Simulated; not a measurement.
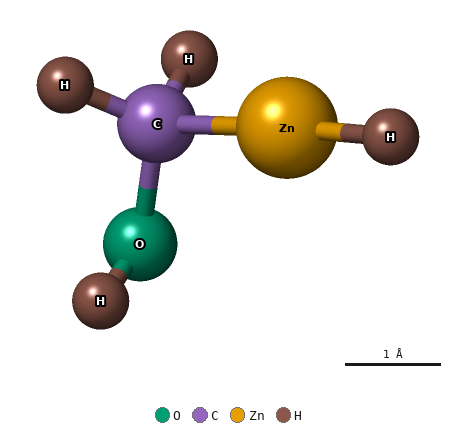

**Figure 1.** The structure as given in the input (ball-and-stick view, seen at a tilt). Sticks mark near contacts. Bond lengths as drawn: C–H 1.09 to 1.10 Å, C–O 1.43 Å, C–Zn 1.98 Å, H–O 0.96 Å and H–Zn 1.55 Å.

# Molecular dynamics, with input and output: CH4OZn (part 1 of 3)

CH4OZn, SMILES O[CH2][ZnH], computed with RKS PBE/def2-SVP.

The geometry comes from this level: PBE0-D4/def2-TZVP. Figures and captions count atoms from 1; the log counts them from 0 in places.

The input
```yaml
crystal:
  periodic: [false, false, false]
  atoms:
    - {symbol: O, position_ang: [-1.095432, 0.483594, -0.906448]}
    - {symbol: C, position_ang: [-0.123076, 0.579686, 0.142671]}
    - {symbol: Zn, position_ang: [1.099393, -0.970654, 0.197885]}
    - {symbol: H, position_ang: [-1.712503, -0.215057, -0.682499]}
    - {symbol: H, position_ang: [-0.605646, 0.787229, 1.106829]}
    - {symbol: H, position_ang: [0.466299, 1.472195, -0.087384]}
    - {symbol: H, position_ang: [2.032264, -2.204993, 0.183245]}
basis:
  gaussian: {orbitals: def2-SVP}
hamiltonian: {xc: {name: PBE}}
md: {timestep: 0.5 fs, n_steps: 50, ensemble: nvt_langevin, temperature: 700, initial_velocities: maxwell_boltzmann, friction: 0.01, seed: 52}
```

Launched with:
```bash
dft run in.yaml --threads 2 --pin off --events-out ev --progress --plain --max-ram 4352MiB
```

What the program printed
```
Functional definition: PBE
  name "PBE"
  cite "Perdew, Burke & Ernzerhof, Phys. Rev. Lett. 77, 3865 (1996) doi:10.1103/PhysRevLett.77.3865"
  parent pbe
  parameter kappa = 0.804
  parameter beta = 0.06672455060314922
  exchange = pbe_x(kappa = kappa, mu = beta*pi^2/3)
  correlation = pbe_c(beta = beta)
891 factors; their error is unknown
mean field evaluation 1: about -51537.2292 eV, gradient 7.3e1 eV
mean field evaluation 2: about -51442.5007 eV, gradient 1.9e2 eV
mean field evaluation 4: about -51546.7108 eV, gradient 1.7e1 eV
mean field evaluation 8: about -51547.1644 eV, gradient 1.4e-1 eV
mean field evaluation 16: about -51547.1243 eV, gradient 1.6e-4 eV
mean field -51547.12433455 eV, -1894.3218793988 hartree, gradient 3.5e-5 eV, S^2 0.000000; 0 other end points of the search recorded, 0 dependent functions left out
the calculation of the forces begins
reference -51547.12437676 eV, -1894.3218809500 hartree; 24, 24 occupied and 55, 55 virtual orbitals, 891 factors
md step     0: t =     0.00 fs  T =   600.0 K  F+E_penalty+E_count = -51547.12433455 eV  E_kin = 0.542892 eV  (26 SCF iters)
these checks for a lower state are left out or cut short: starts, cluster_reference, orbital_swaps, neighbouring_geometries, increment
891 factors; their error is unknown
mean field -51547.11049089 eV, -1894.3213706539 hartree, gradient 1.4e-5 eV, S^2 0.000000; 0 other end points of the search recorded, 0 dependent functions left out
the calculation of the forces begins
reference -51547.11053322 eV, -1894.3213722095 hartree; 24, 24 occupied and 55, 55 virtual orbitals, 891 factors
md step     1: t =     0.50 fs  T =   579.9 K  F+E_penalty+E_count = -51547.11049089 eV  E_kin = 0.524667 eV  (27 SCF iters)
[... from here on the SCF iterations and repeated set-up lines of each step are left out, up to the last step ...]
md step     2: t =     1.00 fs  T =   509.8 K  F+E_penalty+E_count = -51547.07261813 eV  E_kin = 0.461311 eV  (27 SCF iters)
md step     3: t =     1.50 fs  T =   460.1 K  F+E_penalty+E_count = -51547.02639592 eV  E_kin = 0.416307 eV  (27 SCF iters)
md step     4: t =     2.00 fs  T =   432.7 K  F+E_penalty+E_count = -51546.98445736 eV  E_kin = 0.391514 eV  (28 SCF iters)
md step     5: t =     2.50 fs  T =   385.2 K  F+E_penalty+E_count = -51546.95411223 eV  E_kin = 0.348562 eV  (28 SCF iters)
md step     6: t =     3.00 fs  T =   383.4 K  F+E_penalty+E_count = -51546.93987572 eV  E_kin = 0.346922 eV  (27 SCF iters)
md step     7: t =     3.50 fs  T =   323.5 K  F+E_penalty+E_count = -51546.93930086 eV  E_kin = 0.292729 eV  (29 SCF iters)
md step     8: t =     4.00 fs  T =   336.8 K  F+E_penalty+E_count = -51546.94647790 eV  E_kin = 0.304740 eV  (29 SCF iters)
md step     9: t =     4.50 fs  T =   339.9 K  F+E_penalty+E_count = -51546.95540189 eV  E_kin = 0.307523 eV  (29 SCF iters)
md step    10: t =     5.00 fs  T =   345.8 K  F+E_penalty+E_count = -51546.95897345 eV  E_kin = 0.312878 eV  (29 SCF iters)
md step    11: t =     5.50 fs  T =   365.2 K  F+E_penalty+E_count = -51546.94997217 eV  E_kin = 0.330399 eV  (28 SCF iters)
md step    12: t =     6.00 fs  T =   345.2 K  F+E_penalty+E_count = -51546.92404993 eV  E_kin = 0.312327 eV  (27 SCF iters)
md step    13: t =     6.50 fs  T =   277.1 K  F+E_penalty+E_count = -51546.88973980 eV  E_kin = 0.250737 eV  (27 SCF iters)
md step    14: t =     7.00 fs  T =   268.6 K  F+E_penalty+E_count = -51546.86935126 eV  E_kin = 0.243046 eV  (27 SCF iters)
md step    15: t =     7.50 fs  T =   290.3 K  F+E_penalty+E_count = -51546.86917702 eV  E_kin = 0.262694 eV  (27 SCF iters)
md step    16: t =     8.00 fs  T =   304.9 K  F+E_penalty+E_count = -51546.88228350 eV  E_kin = 0.275897 eV  (27 SCF iters)
md step    17: t =     8.50 fs  T =   316.5 K  F+E_penalty+E_count = -51546.90049271 eV  E_kin = 0.286343 eV  (27 SCF iters)
md step    18: t =     9.00 fs  T =   311.9 K  F+E_penalty+E_count = -51546.91251079 eV  E_kin = 0.282224 eV  (26 SCF iters)
md step    19: t =     9.50 fs  T =   325.6 K  F+E_penalty+E_count = -51546.91428759 eV  E_kin = 0.294607 eV  (28 SCF iters)
md step    20: t =    10.00 fs  T =   334.6 K  F+E_penalty+E_count = -51546.90697173 eV  E_kin = 0.302754 eV  (28 SCF iters)
md step    21: t =    10.50 fs  T =   315.7 K  F+E_penalty+E_count = -51546.89449902 eV  E_kin = 0.285623 eV  (29 SCF iters)
md step    22: t =    11.00 fs  T =   299.8 K  F+E_penalty+E_count = -51546.88143912 eV  E_kin = 0.271237 eV  (29 SCF iters)
md step    23: t =    11.50 fs  T =   309.3 K  F+E_penalty+E_count = -51546.87485087 eV  E_kin = 0.279838 eV  (29 SCF iters)
md step    24: t =    12.00 fs  T =   315.5 K  F+E_penalty+E_count = -51546.87546497 eV  E_kin = 0.285472 eV  (29 SCF iters)
md step    25: t =    12.50 fs  T =   360.7 K  F+E_penalty+E_count = -51546.88541462 eV  E_kin = 0.326400 eV  (29 SCF iters)
md step    26: t =    13.00 fs  T =   386.7 K  F+E_penalty+E_count = -51546.90404226 eV  E_kin = 0.349894 eV  (29 SCF iters)
md step    27: t =    13.50 fs  T =   389.4 K  F+E_penalty+E_count = -51546.92038351 eV  E_kin = 0.352352 eV  (28 SCF iters)
md step    28: t =    14.00 fs  T =   357.6 K  F+E_penalty+E_count = -51546.92565462 eV  E_kin = 0.323526 eV  (27 SCF iters)
md step    29: t =    14.50 fs  T =   404.7 K  F+E_penalty+E_count = -51546.91770396 eV  E_kin = 0.366195 eV  (27 SCF iters)
md step    30: t =    15.00 fs  T =   360.9 K  F+E_penalty+E_count = -51546.89524259 eV  E_kin = 0.326533 eV  (28 SCF iters)
md step    31: t =    15.50 fs  T =   354.0 K  F+E_penalty+E_count = -51546.86460903 eV  E_kin = 0.320291 eV  (28 SCF iters)
md step    32: t =    16.00 fs  T =   325.6 K  F+E_penalty+E_count = -51546.83091237 eV  E_kin = 0.294634 eV  (28 SCF iters)
md step    33: t =    16.50 fs  T =   269.8 K  F+E_penalty+E_count = -51546.79954480 eV  E_kin = 0.244124 eV  (29 SCF iters)
md step    34: t =    17.00 fs  T =   277.0 K  F+E_penalty+E_count = -51546.77320754 eV  E_kin = 0.250676 eV  (29 SCF iters)
md step    35: t =    17.50 fs  T =   251.7 K  F+E_penalty+E_count = -51546.74601226 eV  E_kin = 0.227721 eV  (27 SCF iters)
md step    36: t =    18.00 fs  T =   207.1 K  F+E_penalty+E_count = -51546.71591135 eV  E_kin = 0.187425 eV  (28 SCF iters)
md step    37: t =    18.50 fs  T =   179.0 K  F+E_penalty+E_count = -51546.69138429 eV  E_kin = 0.161923 eV  (27 SCF iters)
md step    38: t =    19.00 fs  T =   168.1 K  F+E_penalty+E_count = -51546.67736679 eV  E_kin = 0.152107 eV  (29 SCF iters)
md step    39: t =    19.50 fs  T =   176.5 K  F+E_penalty+E_count = -51546.67373446 eV  E_kin = 0.159707 eV  (29 SCF iters)
md step    40: t =    20.00 fs  T =   226.8 K  F+E_penalty+E_count = -51546.68718483 eV  E_kin = 0.205187 eV  (29 SCF iters)
md step    41: t =    20.50 fs  T =   287.0 K  F+E_penalty+E_count = -51546.71591278 eV  E_kin = 0.259642 eV  (28 SCF iters)
md step    42: t =    21.00 fs  T =   303.5 K  F+E_penalty+E_count = -51546.74615912 eV  E_kin = 0.274590 eV  (28 SCF iters)
md step    43: t =    21.50 fs  T =   316.0 K  F+E_penalty+E_count = -51546.77036114 eV  E_kin = 0.285953 eV  (28 SCF iters)
md step    44: t =    22.00 fs  T =   285.1 K  F+E_penalty+E_count = -51546.78549036 eV  E_kin = 0.257936 eV  (28 SCF iters)
md step    45: t =    22.50 fs  T =   300.7 K  F+E_penalty+E_count = -51546.79070752 eV  E_kin = 0.272087 eV  (29 SCF iters)
md step    46: t =    23.00 fs  T =   312.6 K  F+E_penalty+E_count = -51546.78794474 eV  E_kin = 0.282809 eV  (28 SCF iters)
md step    47: t =    23.50 fs  T =   333.4 K  F+E_penalty+E_count = -51546.78288920 eV  E_kin = 0.301632 eV  (28 SCF iters)
md step    48: t =    24.00 fs  T =   350.5 K  F+E_penalty+E_count = -51546.78223016 eV  E_kin = 0.317183 eV  (28 SCF iters)
md step    49: t =    24.50 fs  T =   342.7 K  F+E_penalty+E_count = -51546.78944850 eV  E_kin = 0.310066 eV  (28 SCF iters)
these checks for a lower state are left out or cut short: starts, cluster_reference, orbital_swaps, neighbouring_geometries, increment
891 factors; their error is unknown
mean field -51546.80564625 eV, -1894.3101678200 hartree, gradient 1.3e-5 eV, S^2 0.000000; 0 other end points of the search recorded, 0 dependent functions left out
the calculation of the forces begins
reference -51546.80568775 eV, -1894.3101693449 hartree; 24, 24 occupied and 55, 55 virtual orbitals, 891 factors
891 factors; their error is unknown
mean field evaluation 416: about -51546.8467 eV, gradient 1.6e-1 eV
mean field -51546.80564625 eV, -1894.3101678200 hartree, gradient 1.3e-5 eV, S^2 0.000000; 1 other end points of the search recorded, 0 dependent functions left out
the calculation of the forces begins
reference -51546.80568775 eV, -1894.3101693449 hartree; 24, 24 occupied and 55, 55 virtual orbitals, 891 factors
md step    50: t =    25.00 fs  T =   365.7 K  F+E_penalty+E_count = -51546.80564625 eV  E_kin = 0.330852 eV  (27 SCF iters)
```

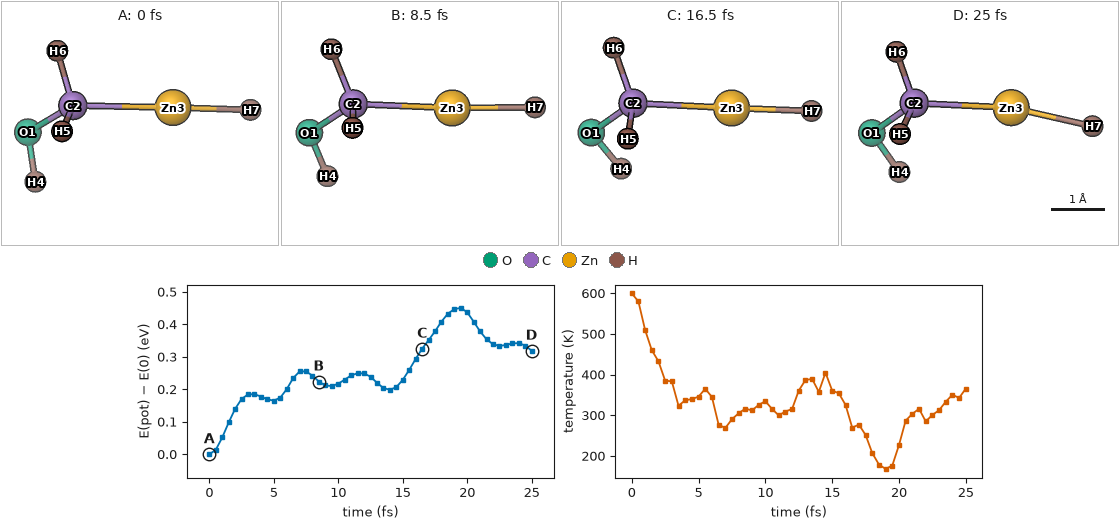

**Figure 2.** Frames of the molecular dynamics (ball-and-stick, seen at a tilt) above the curves, on which the letters mark them. The trajectory kept here has 51 frames over 25 fs. The temperature starts at 600 K, ranges from 168 to 600 K and averages 304 K over the second half. The potential energy ends 0.319 eV above its first value. After an unweighted best fit of the last frame on the first, the root-mean-square displacement is 0.20 Å, and H4 has moved furthest (0.38 Å).

```
Total energy: -51546.80568775 eV, -1894.3101693449 hartree
Atom 0 at    -1.086875     0.457010    -0.806618 Å, force     0.075082     0.705529    -0.921801 eV/Å
Atom 1 at    -0.079933     0.604538     0.198784 Å, force    -1.382193    -0.858783     0.254222 eV/Å
Atom 2 at     1.076312    -0.934537     0.158420 Å, force     0.749970    -0.713244     1.006259 eV/Å
Atom 3 at    -1.295934    -0.474825    -0.763944 Å, force    -0.607686    -0.658650    -0.208787 eV/Å
Atom 4 at    -0.662575     0.744757     1.131865 Å, force     0.441900    -0.196492     0.823827 eV/Å
Atom 5 at     0.425082     1.534274     0.086840 Å, force     0.815670     1.491972    -0.523058 eV/Å
Atom 6 at     1.852965    -2.272098     0.536312 Å, force    -0.092743     0.229668    -0.430662 eV/Å
Dipole moment:     0.092768    -0.135707     0.054954 e Å
```

Trajectory as extended XYZ (Å, eV, eV/Å), 51 frames, from step=0 to step=50
```
7
Properties=species:S:1:pos:R:3:forces:R:3 step=0 time_fs=0.0 energy=-51547.12434 temperature=600.0
O    -1.0954    0.4836   -0.9064    0.3630   0.5999  -0.4171
C    -0.1231    0.5797    0.1427   -0.2278  -0.6193  -0.4334
Zn    1.0994   -0.9707    0.1979    0.0435   0.0693   0.0757
H    -1.7125   -0.2151   -0.6825   -0.4286  -0.5293   0.2508
H    -0.6056    0.7872    1.1068   -0.1946   0.1291   0.6293
H     0.4663    1.4722   -0.0874    0.3610   0.4777  -0.0888
H     2.0323   -2.2050    0.1832    0.0835  -0.1274  -0.0165
7
Properties=species:S:1:pos:R:3:forces:R:3 step=1 time_fs=0.5 energy=-51547.11049 temperature=579.9
O    -1.0953    0.4820   -0.9069   -0.1890   0.0091  -0.1375
C    -0.1200    0.5820    0.1431   -0.5926  -1.1548  -0.2104
Zn    1.0988   -0.9705    0.1976   -0.0215   0.2146   0.0746
H    -1.7142   -0.2440   -0.6956    0.1903   0.1430   0.0874
H    -0.5859    0.7849    1.1206   -0.2579   0.0705   0.4981
H     0.4517    1.4681   -0.0735    0.7012   0.9768  -0.2915
H     2.0265   -2.1928    0.1950    0.1695  -0.2593  -0.0207
7
Properties=species:S:1:pos:R:3:forces:R:3 step=2 time_fs=1.0 energy=-51547.07262 temperature=509.8
O    -1.0953    0.4803   -0.9070   -0.6372  -0.4940   0.0781
C    -0.1177    0.5838    0.1435   -0.8907  -1.5969   0.0290
Zn    1.0980   -0.9706    0.1971   -0.0801   0.3527   0.0699
H    -1.7154   -0.2720   -0.7094    0.6987   0.7306  -0.0174
H    -0.5669    0.7824    1.1358   -0.3032   0.0064   0.3230
H     0.4396    1.4668   -0.0597    0.9637   1.3830  -0.4605
H     2.0225   -2.1812    0.2047    0.2489  -0.3819  -0.0220
7
Properties=species:S:1:pos:R:3:forces:R:3 step=3 time_fs=1.5 energy=-51547.02640 temperature=460.1
O    -1.0955    0.4786   -0.9070   -0.9633  -0.8806   0.2378
C    -0.1155    0.5851    0.1441   -1.0895  -1.8506   0.2688
Zn    1.0970   -0.9707    0.1966   -0.1318   0.4826   0.0635
H    -1.7155   -0.2973   -0.7232    1.0785   1.1967  -0.0682
H    -0.5490    0.7805    1.1528   -0.3212  -0.0618   0.0906
H     0.4304    1.4696   -0.0481    1.1035   1.6110  -0.5714
H     2.0202   -2.1693    0.2134    0.3237  -0.4973  -0.0212
7
Properties=species:S:1:pos:R:3:forces:R:3 step=4 time_fs=2.0 energy=-51546.98446 temperature=432.7
O    -1.0955    0.4770   -0.9065   -1.1782  -1.1495   0.3493
C    -0.1133    0.5863    0.1445   -1.1867  -1.8999   0.5084
Zn    1.0959   -0.9707    0.1962   -0.1577   0.5817   0.0588
H    -1.7134   -0.3195   -0.7371    1.3395   1.5387  -0.0760
H    -0.5328    0.7785    1.1716   -0.3091  -0.1314  -0.1988
H     0.4234    1.4773   -0.0384    1.1167   1.6419  -0.6221
H     2.0201   -2.1592    0.2237    0.3755  -0.5815  -0.0196
7
Properties=species:S:1:pos:R:3:forces:R:3 step=5 time_fs=2.5 energy=-51546.95411 temperature=385.2
O    -1.0954    0.4753   -0.9057   -1.2870  -1.2900   0.4178
C    -0.1114    0.5877    0.1451   -1.1803  -1.8013   0.7112
Zn    1.0949   -0.9706    0.1955   -0.1523   0.6419   0.0561
H    -1.7083   -0.3374   -0.7507    1.4824   1.7456  -0.0503
H    -0.5184    0.7750    1.1908   -0.2904  -0.1872  -0.4919
H     0.4178    1.4890   -0.0302    1.0324   1.5142  -0.6246
H     2.0224   -2.1521    0.2347    0.3952  -0.6232  -0.0183
```

Timing: the run behind this (7 atoms in its input) took 59 s of wall time on 2 threads of Arm Neoverse V1. The host was shared, and the program was a development build.
